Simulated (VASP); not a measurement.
# LiNbO3: structure and properties in VASP, part 5 of 5

How well does LDA reproduce what experiment finds for LiNbO3? The cell is relaxed first, and properties follow on it. The start is a cell from a database of measured crystal structures.

VASP 6.6.1, plane waves and PAW; the level of theory is named at each step.

Still holding for the runs below: Spin-orbit coupling is off here; it would split degenerate levels.

So far, least gap on mesh and path (eV): step 5 (bands along the symmetry lines (LDA)) 3.45; step 8 (band structure (LDA + SOC)) 3.41.

## (9) Bands along the symmetry lines (TB-mBJ)

This step: TB-mBJ; plane waves and PAW (Li_sv, Nb_sv, O) (VASP 6.6.1).

The mesh alone shows little of the dispersion and can miss band extrema, so KPOINTS_OPT adds a path through the symmetry points after the self-consistent cycle. TB-mBJ is a local potential fitted to gaps: it costs far less than a hybrid but gives no energy.

Contents of INCAR:

```
SYSTEM = LiNbO3
PREC = Accurate
ENCUT = 650
EDIFF = 1E-06
NELM = 150
ISMEAR = 0
SIGMA = 0.05
LREAL = .FALSE.
ALGO = Normal
METAGGA = MBJ
LASPH = .TRUE.
NBANDS = 58
LORBIT = 11
LWAVE = .FALSE.
LCHARG = .FALSE.
KPAR = 8
```

Contents of POSCAR:

```
LiNbO3
1.0
    2.5318544503      1.4617668484      4.5584486399
   -2.5318544503      1.4617668484      4.5584486399
    0.0000000000     -2.9235336969      4.5584486399
Li Nb O
2 2 6
Direct
    0.2817193126      0.2817193126      0.2817193126
    0.7817193126      0.7817193126      0.7817193126
    0.9982165085      0.9982165085      0.9982165085
    0.4982165085      0.4982165085      0.4982165085
    0.1062264688      0.3673936902      0.7182590200
    0.7182590200      0.1062264688      0.3673936902
    0.3673936902      0.7182590200      0.1062264688
    0.2182590200      0.8673936902      0.6062264688
    0.8673936902      0.6062264688      0.2182590200
    0.6062264688      0.2182590200      0.8673936902
```

Contents of KPOINTS:

```
Automatic mesh
0
Gamma
6 6 6
0 0 0
```

Contents of KPOINTS_OPT:

```
Line mode
12
Line-mode
Reciprocal
  0.00000000   0.00000000   0.00000000 GAMMA
  0.50000000   0.00000000   0.00000000 L

  0.50000000   0.00000000   0.00000000 L
  0.50000000   0.23522035  -0.23522035 B1

  0.76477965   0.50000000   0.23522035 B
  0.50000000   0.50000000   0.50000000 Z

  0.50000000   0.50000000   0.50000000 Z
  0.00000000   0.00000000   0.00000000 GAMMA

  0.00000000   0.00000000   0.00000000 GAMMA
  0.36761018   0.00000000  -0.36761018 X

  0.63238982   0.36761018   0.00000000 Q
  0.50000000   0.50000000   0.00000000 F

  0.50000000   0.50000000   0.00000000 F
  0.63238982   0.63238982   0.23522035 P1

  0.63238982   0.63238982   0.23522035 P1
  0.50000000   0.50000000   0.50000000 Z

  0.50000000   0.00000000   0.00000000 L
  0.76477965   0.36761018   0.36761018 P
```

PAW data sets: Li_sv, Nb_sv and O (LDA family, release 64).

Launch:

```console
mpirun -np 8 vasp_std
```

The log of the run:

```text
[banner, memory and clock lines left out]
running    8 mpi-ranks, on    1 nodes
 distrk:  each k-point on    1 cores,    8 groups
 distr:  one band on    1 cores,    1 groups

 POSCAR found type information on POSCAR LiNbO
 POSCAR found :  3 types and      10 ions
 [... a notice as in an earlier step ...]

|                                                                             |
|               ----> ADVICE to this user running VASP <----                  |
|                                                                             |
|     You enforced a specific xc type in the INCAR file but a different       |
|     [... a line on the potential file left out ...]
|     I HOPE YOU KNOW WHAT YOU ARE DOING!                                     |
|                                                                             |

 LDA part: xc-table for (None), standard interpolation
 POSCAR, INCAR and KPOINTS ok, starting setup
 FFT: planning ... GRIDC
 FFT: planning ... GRID_SOFT
 FFT: planning ... GRID
 WAVECAR not read
 entering main loop
       N       E                     dE             d eps       ncg     rms          rms(c)
DAV:   1     0.726606560518E+03    0.72661E+03   -0.38885E+04  3712   0.146E+03
DAV:   2    -0.977321352726E+02   -0.82434E+03   -0.76891E+03  3776   0.461E+02
DAV:   3    -0.173695546134E+03   -0.75963E+02   -0.74207E+02  6016   0.141E+02
DAV:   4    -0.180668126199E+03   -0.69726E+01   -0.68812E+01  6624   0.336E+01
DAV:   5    -0.181059171508E+03   -0.39105E+00   -0.39060E+00  5464   0.730E+00    0.261E+01
DAV:   6    -0.173817810497E+03    0.72414E+01   -0.85733E+01  4808   0.543E+01    0.142E+01
DAV:   7    -0.179496523489E+03   -0.56787E+01   -0.23977E+01  4846   0.294E+01    0.120E+01
DAV:   8    -0.170245749184E+03    0.92508E+01   -0.10261E+01  5232   0.243E+01    0.607E+00
DAV:   9    -0.171879819485E+03   -0.16341E+01   -0.54347E+00  5336   0.190E+01    0.653E+00
DAV:  10    -0.166568620365E+03    0.53112E+01   -0.22437E+00  5756   0.118E+01    0.144E+00
DAV:  11    -0.165062768104E+03    0.15059E+01   -0.15517E+00  4164   0.822E+00    0.308E+00
DAV:  12    -0.164067031403E+03    0.99574E+00   -0.45570E-01  5624   0.568E+00    0.536E-01
DAV:  13    -0.163990713386E+03    0.76318E-01   -0.20579E-01  4726   0.326E+00    0.185E+00
DAV:  14    -0.163453813399E+03    0.53690E+00   -0.91887E-02  5488   0.272E+00    0.557E-01
DAV:  15    -0.162989103137E+03    0.46471E+00   -0.87958E-02  4436   0.149E+00    0.635E-01
DAV:  16    -0.162472391237E+03    0.51671E+00   -0.36792E-02  6448   0.149E+00    0.557E-01
DAV:  17    -0.161669069637E+03    0.80332E+00   -0.10148E-01  4830   0.172E+00    0.108E+00
DAV:  18    -0.161303033606E+03    0.36604E+00   -0.17876E-02  5064   0.727E-01    0.994E-01
DAV:  19    -0.161365278873E+03   -0.62245E-01   -0.53914E-03  5544   0.525E-01    0.942E-01
DAV:  20    -0.161041325477E+03    0.32395E+00   -0.68200E-03  5174   0.563E-01    0.123E+00
DAV:  21    -0.161126219774E+03   -0.84894E-01   -0.72763E-03  5616   0.721E-01    0.852E-01
DAV:  22    -0.161216116963E+03   -0.89897E-01   -0.46120E-03  4496   0.338E-01    0.926E-01
DAV:  23    -0.161244578500E+03   -0.28462E-01   -0.93122E-04  5590   0.216E-01    0.813E-01
DAV:  24    -0.161344386329E+03   -0.99808E-01   -0.17883E-03  4652   0.227E-01    0.737E-01
DAV:  25    -0.161390054989E+03   -0.45669E-01   -0.64784E-04  6744   0.151E-01    0.685E-01
DAV:  26    -0.161562606089E+03   -0.17255E+00   -0.29899E-03  5326   0.367E-01    0.497E-01
DAV:  27    -0.161632784386E+03   -0.70178E-01   -0.24071E-03  5622   0.277E-01    0.425E-01
DAV:  28    -0.161692944336E+03   -0.60160E-01   -0.56751E-04  6664   0.133E-01    0.356E-01
DAV:  29    -0.161846553184E+03   -0.15361E+00   -0.43202E-03  5348   0.460E-01    0.130E-01
DAV:  30    -0.161826052423E+03    0.20501E-01   -0.15306E-03  5508   0.239E-01    0.240E-01
[...]
DAV:  63    -0.161986617287E+03   -0.12391E-04   -0.11157E-09  1946   0.245E-04    0.109E-04
DAV:  64    -0.161986598498E+03    0.18789E-04   -0.79034E-10  1966   0.245E-04    0.119E-04
DAV:  65    -0.161986585606E+03    0.12892E-04   -0.49792E-10  1936   0.165E-04    0.990E-05
DAV:  66    -0.161986607675E+03   -0.22069E-04   -0.34755E-10  1934   0.131E-04    0.950E-05
DAV:  67    -0.161986583822E+03    0.23853E-04   -0.26270E-10  1930   0.130E-04    0.110E-04
DAV:  68    -0.161986587317E+03   -0.34946E-05   -0.13852E-10  1928   0.962E-05    0.803E-05
DAV:  69    -0.161986581372E+03    0.59450E-05   -0.10624E-10  1924   0.816E-05    0.959E-05
DAV:  70    -0.161986582839E+03   -0.14675E-05   -0.84180E-11  1946   0.753E-05    0.599E-05
DAV:  71    -0.161986570122E+03    0.12717E-04   -0.93658E-11  1922   0.854E-05    0.906E-05
DAV:  72    -0.161986578058E+03   -0.79357E-05   -0.29954E-11  1922   0.819E-05    0.538E-05
DAV:  73    -0.161986576702E+03    0.13563E-05   -0.22612E-11  1922   0.418E-05    0.676E-05
DAV:  74    -0.161986576241E+03    0.46022E-06   -0.19349E-11  1922   0.405E-05
   1 F= -.16198658E+03 E0= -.16198658E+03  d E =-.205594E-12
 Start KPOINTS_OPT (optional k-point list driver)
k-point batch [1-32\108]
       N       E                     dE             ncg
DAV:   1     0.710277430797E+04   -0.43305E+05     3712
DAV:   2    -0.204378620627E+05   -0.27541E+05     3776
DAV:   3    -0.228053214172E+05   -0.23675E+04     5840
DAV:   4    -0.230644649349E+05   -0.25914E+03     6616
DAV:   5    -0.230866567003E+05   -0.22192E+02     5408
DAV:   6    -0.230869482793E+05   -0.29158E+00     6064
DAV:   7    -0.230869665683E+05   -0.18289E-01     5576
DAV:   8    -0.230869668278E+05   -0.25950E-03     5952
DAV:   9    -0.230869668361E+05   -0.83219E-05     3776
DAV:  10    -0.230869668365E+05   -0.41183E-06     3352
[...]
k-point batch [97-108\108]
       N       E                     dE             ncg
DAV:   1     0.410473808258E+05   -0.20844E+05     1392
DAV:   2     0.306436398781E+05   -0.10404E+05     1400
DAV:   3     0.297285954077E+05   -0.91504E+03     2160
DAV:   4     0.296290924240E+05   -0.99503E+02     2488
DAV:   5     0.296203812557E+05   -0.87112E+01     2040
DAV:   6     0.296202937155E+05   -0.87540E-01     2240
DAV:   7     0.296202899005E+05   -0.38150E-02     2040
DAV:   8     0.296202897869E+05   -0.11360E-03     2284
DAV:   9     0.296202897836E+05   -0.33160E-05     1416
DAV:  10     0.296202897834E+05   -0.16813E-06     1264
```

Run time: 13 min. Hardware: 8 MPI ranks of Intel Xeon Platinum 8259CL at 2.50GHz (Skylake/Cascade Lake), shared host; peak memory 5 GiB.

OUTCAR, selected parts (step 9):

```text
   NELECT =      68.0000    total number of electrons

 E-fermi :   5.0025

 k-point     1 :       0.0000    0.0000    0.0000
  band No.  band energies     occupation
    ...
     30       4.1495      2.00000
     31       4.2707      2.00000
     32       4.3217      2.00000
     33       4.7529      2.00000
     34       4.7529      2.00000
     35       9.0098      0.00000
     36       9.0098      0.00000
     37       9.4425      0.00000
     38      10.3993      0.00000
     39      10.3993      0.00000
    ...

  Total      -81.6722817    -81.6722817    -79.0998652      0.0000000      0.0000000      0.0000000
  in kB    -1292.7070308  -1292.7070309  -1251.9908806      0.0000000      0.0000000      0.0000000
  external PRESSURE =   -1279.1349808 kB  Pullay stress =       0.0000000 kB

 POSITION                                       TOTAL-FORCE (eV/Angst)
 -----------------------------------------------------------------------------------
      0.00000     -0.00000      3.85261         0.000000      0.000000     -0.123905
      0.00000     -0.00000     10.69028         0.000000      0.000000     -0.123905
      0.00000     -0.00000     13.65096         0.000000      0.000000     -0.628189
      0.00000     -0.00000      6.81328         0.000000      0.000000     -0.628189
     -0.66124     -1.40753      5.43312        -0.594458      0.429961      0.250698
      1.54958      0.13112      5.43312        -0.075128     -0.729797      0.250698
     -0.88834      1.27641      5.43312         0.669586      0.299835      0.250698
     -1.64351     -0.18535      7.71234        -0.669586      0.299835      0.250698
      0.66124      1.51600      7.71234         0.594458      0.429961      0.250698
      0.98228     -1.33065      7.71234         0.075128     -0.729797      0.250698
 -----------------------------------------------------------------------------------
    total drift:                                0.000000      0.000000     -1.825923

  FREE ENERGIE OF THE ION-ELECTRON SYSTEM (eV)
  ---------------------------------------------------
  free  energy   TOTEN  =      -161.9865762414 eV

  energy  without entropy=     -161.9865762414  energy(sigma->0) =     -161.98657624

[... 9 parts as in an earlier step ...]

[... 8 further parts left out ...]
```

This functional is a potential without an energy, so its energies, forces and stress mean nothing and are not read. The PAW data sets were made with LDA, a small mismatch for this functional.

Numbers from this step:

```yaml
scf_cycles: 74
bands: 58
irreducible_k_points: 32
fermi_energy: 5.003 eV
least_gap_on_mesh_and_path: 4.210 eV
least_direct_gap_on_mesh_and_path: 4.257 eV
valence_top_at_k: 0.1667, 0.1667, 0.1667
conduction_bottom_at_k: 0.5963, 0.4037, 0
```

The electronic bands at the labelled points (eV, zero at the valence-band top; v1 is the highest filled band, c1 the lowest empty one):

```csv
point,v4,v3,v2,v1,c1,c2,c3,c4
Γ,-0.50,-0.45,-0.02,-0.02,4.24,4.24,4.67,5.63
L,-0.27,-0.27,-0.15,-0.15,4.63,4.63,5.42,5.42
B1,-0.55,-0.55,-0.21,-0.21,4.58,4.58,5.37,5.37
jump to B,-0.55,-0.55,-0.21,-0.21,4.58,4.58,5.37,5.37
Z,-0.25,-0.25,-0.25,-0.25,5.40,5.40,5.49,5.49
Γ,-0.50,-0.45,-0.02,-0.02,4.24,4.24,4.67,5.63
X,-0.61,-0.44,-0.35,-0.07,4.23,4.78,5.34,5.37
jump to Q,-0.61,-0.44,-0.35,-0.07,4.23,4.78,5.34,5.37
F,-0.66,-0.58,-0.45,-0.16,4.31,4.81,5.14,5.29
P1,-0.62,-0.58,-0.47,-0.08,4.60,4.74,5.25,5.46
Z,-0.25,-0.25,-0.25,-0.25,5.40,5.40,5.49,5.49
jump to L,-0.27,-0.27,-0.15,-0.15,4.63,4.63,5.42,5.42
P,-0.62,-0.58,-0.47,-0.08,4.60,4.74,5.25,5.46
```

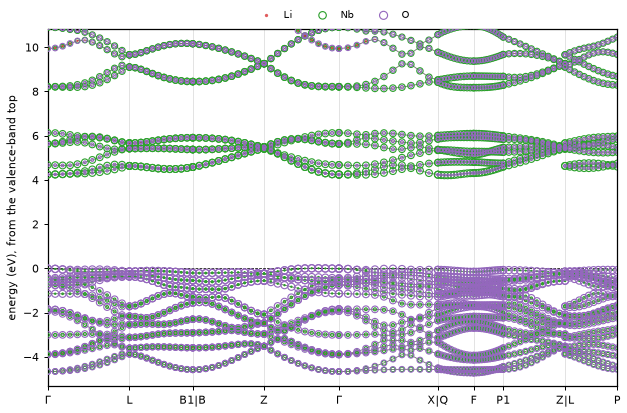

Electronic bands along the path; dots are coloured as in the legend, and their area grows with the weight.

The gap moves by +0.75 eV against LDA.

## (10) Summary of results

```yaml
relaxed_volume: 10.12 Å³/atom
relaxed_conventional_cell_a_b_c: 5.064, 5.064, 13.675 Å; angles 90.0, 90.0, 120.0°
space_group_after_relaxing_within_0p02_a: R3c (No. 161)
band_gap: 3.45 eV, indirect (least direct gap of that run 3.48 eV)
gap_among_the_points_of_the_dos_mesh_alone_an_upper_bound: 3.46 eV
strongest_peak_of_eps_2_mean_over_directions: 5.09 eV
eps_1_at_zero_frequency_no_local_fields_mean: 6.06
band_gap_lda_soc: 3.41 eV, indirect (least direct gap of that run 3.45 eV)
band_gap_tb_mbj: 4.21 eV, indirect (least direct gap of that run 4.26 eV)
```

**Reading.** With LDA, LiNbO3 relaxes to 10.12 Å³/atom in space group R3c (held by the symmetry of the run) and has an indirect gap of 3.45 eV. Against the listed cell the volume lies -4.7 % (a -1.7 %, c -1.4 %). Bands along the symmetry lines (LDA): The path shows an indirect gap of 3.46 eV (valence top between Z and Γ, conduction bottom between Q and F). The least direct gap is 3.48 eV. Band structure (LDA + SOC): On this path the gap is indirect, 3.41 eV, with the valence top between Z and Γ and the conduction bottom between Q and F. The least direct gap is 3.45 eV. Bands along the symmetry lines (TB-mBJ): On this path the gap is indirect, 4.21 eV, with the valence top between Z and Γ and the conduction bottom between Q and F. The least direct gap is 4.26 eV. The other levels ran on the cell relaxed with LDA, and without spin-orbit coupling unless named. Semilocal functionals usually underestimate gaps. No search among competing phases was made, and a listed structure need not be the one stable at ambient conditions. All values are for a static lattice at zero temperature.

Calculation against experiment:

| quantity | measured | LDA |
| --- | --- | --- |
| lattice constant a (Å) | 5.14829 | 5.064 (-1.6 %) |
| lattice constant c (Å) | 13.8631 | 13.675 (-1.4 %) |

Measured values from pmc:5642313 (2017).

**Verdict.** The lattice constant a is off by -1.6 %: a clear miss. The lattice constant c is off by -1.4 %: fair agreement. The grades are ours: good and fair within 0.7 and 1.5 % for the lattice constant a and 0.8 and 2 % for the lattice constant c. For lattice constants the calculation has a static lattice, without zero-point motion or thermal expansion.

[Lines on the potential files, build, host, timing and source positions are cut from VASP's logs without a mark.]

[Logs are printed without paths, hosts, clocks, repeated set-up lines and the standing remarks that a program may print on its own settings, such as how far it seeks lower states.]

[Hosts, paths, dates, database ids (printed as entryN), source tags and the programs' standing remarks are cut or masked in the printed files.]

[A measured line is paired with the nearest computed mode of its activity, which favours agreement.]

[In band tables of VASP the shares of atoms and orbitals are scaled to a sum of 1 inside the atoms' spheres.]
